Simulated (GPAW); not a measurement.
**CS (carbon monosulfide) at PBE/real-space grid (scalar-relativistic datasets)**

Wanted: the charge distribution of CS (carbon monosulfide). 

The results are computed with GPAW 26.7.0.

4 further runs of the same task are left out: 1 that didn't finish, 3 set aside as unsound or not needed. Runs told in other sessions of the task aren't counted.

**The experiment to reproduce.**

From NIST CCCBDB, for the gas: dipole moment 1.98 D.

The results are compared with them further down.

## 1. The structure to begin with

The species is CS (2 atoms), meant as a singlet with charge 0. As SMILES, `[C-]#[S+]`. The bond length is the measured one.

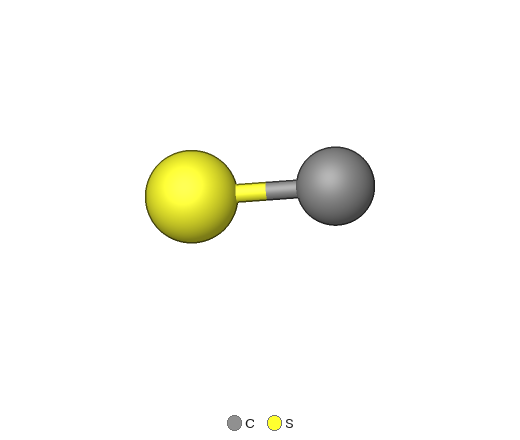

The structure, seen from a chosen angle (carbon grey, sulfur yellow).

## 2. The charge distribution at PBE/real-space grid (scalar-relativistic datasets)

Contents of cs.xyz:

```xyz
2

C      0.000000     0.000000     0.000000
S      0.000000     0.000000     1.534941
```

Contents of cs_sp.py:

```python
import numpy as np
from ase.io import read
from ase.units import Debye
from gpaw import GPAW

atoms = read("cs.xyz")
atoms.center(vacuum=4.5)

dft = GPAW(mode="fd", h=0.18, xc="PBE", maxiter=100, symmetry="off", txt="cs.txt")
atoms.calc = dft

energy = atoms.get_potential_energy()
print(f"Energy = {energy:.5f} eV")
forces = atoms.get_forces()
print("Forces (eV/Ang)")
for symbol, f in zip(atoms.symbols, forces):
    print(f'{symbol:2} {f[0]:9.4f} {f[1]:9.4f} {f[2]:9.4f}')
dipole = atoms.get_dipole_moment() / Debye
print(f"Dipole = {np.linalg.norm(dipole):.3f} D")
homo, lumo = dft.get_homo_lumo()
print(f"HOMO: {homo:.3f} eV")
print(f"LUMO = {lumo:.3f} eV")
print(f"Gap: {lumo - homo:.3f} eV")
```

Started as:

```
$ OMP_NUM_THREADS=1 python cs_sp.py
```

Standard output:

```text
Energy = -10.17739 eV
Forces (eV/Ang)
C     0.0000    0.0000   -0.5409
S    -0.0000    0.0000    0.5407
Dipole = 2.079 D
HOMO: -7.377 eV
LUMO = -3.406 eV
Gap: 3.971 eV
```

cs.txt, cut to the lines that bear on the results:

```text
[...]
Number of symmetries: 1
[...]
  Number of IBZ points: 1
[...]
Spin-components: 1 (collinear spins)
Bands:           8
[...]
  Valence electrons: 10.0
[...]
  Grid points: [52 52 60]
  Charge: 0.0  # |e|
[...]
    cutoffs:
[...]
occupation numbers:
  # Zero width
[...]
xc functional:
  name: PBE with 2 nearest neighbor stencil
[...]
|iter     |     time |      energy | eigst |  dens |
[...]
|iter:   1| 00:00:02 |  -11.299432 | +1.09 |       |
[...]
|iter:  14| 00:00:08 |  -10.177392c| -7.65c| -5.71c|
Converged in 14 steps
[...]
Energy contributions relative to reference atoms: (reference = -11885.248013)
Energy contributions:
  Kinetic:          13.010365
  Coulomb:         -15.262172
  Zero:              0.189354
  External:          0.000000
  Xc:               -8.114939
  Entropy:           0.000000
  Spinorbit:         0.000000
  ----------------------------
  Free energy:     -10.177392
  Extrapolated:    -10.177392
dipole moment: (-0.000000, 0.000000, 0.432889)  # |e|*Ang
Fermi level: -5.391
Eigenvalues  # (at kpt = [0.000, 0.000, 0.000])
| band index |      eig [eV] | occ [0-2] |
|------------|---------------|-----------|
|          0 |       -20.949 |     2.000 |
|          1 |       -13.059 |     2.000 |
|          2 |        -8.909 |     2.000 |
|          3 |        -8.909 |     2.000 |
|          4 |        -7.377 |     2.000 |
|          5 |        -3.406 |     0.000 |
|          6 |        -3.406 |     0.000 |
|          7 |         0.323 |     0.000 |
Gap: 3.971 eV
Transition (v -> c):
[...]
Forces  # eV/Ang
|        x |       y |        z |
|----------|---------|----------|
|  0.00000 | 0.00000 | -0.54094 |  # C    0
| -0.00000 | 0.00000 |  0.54071 |  # S    1
Force computation time: 0.028  # s
[...]
  Total:  7.993  # ━━━━━━━━━━━━━━━━━━━━━━━━━━━━━━━━━━━━━━━━━━━━━━━━━━━━━━━━━━
  Init:   0.975  # ━━━━━━━
  SCF:    6.961  # ━━━━━━━━━━━━━━━━━━━━━━━━━━━━━━━━━━━━━━━━━━━━━━━━━━╸
  Forces: 0.028  #
Max RSS: 390.211  # MiB
```

Wall time 8.6 s (1 thread of Arm Neoverse V2, shared host); peak memory 0.38 GiB.

## 3. Summary of results

At PBE/real-space grid (scalar-relativistic datasets):

```
                                              quantity        value
energy as printed (from the program's reference atoms)  -10.1774 eV
                                         dipole moment       2.08 D
                                           HOMO energy     -7.38 eV
                                           LUMO energy     -3.41 eV
                                         HOMO–LUMO gap      3.97 eV
                              largest force on an atom   0.541 eV/Å
```

The largest force is 0.54 eV/Å: the shape isn't a stationary point for this species at this level. The measured dipole moment is 1.98 D (NIST CCCBDB); the computed value is 0.10 D (5 %) too high.
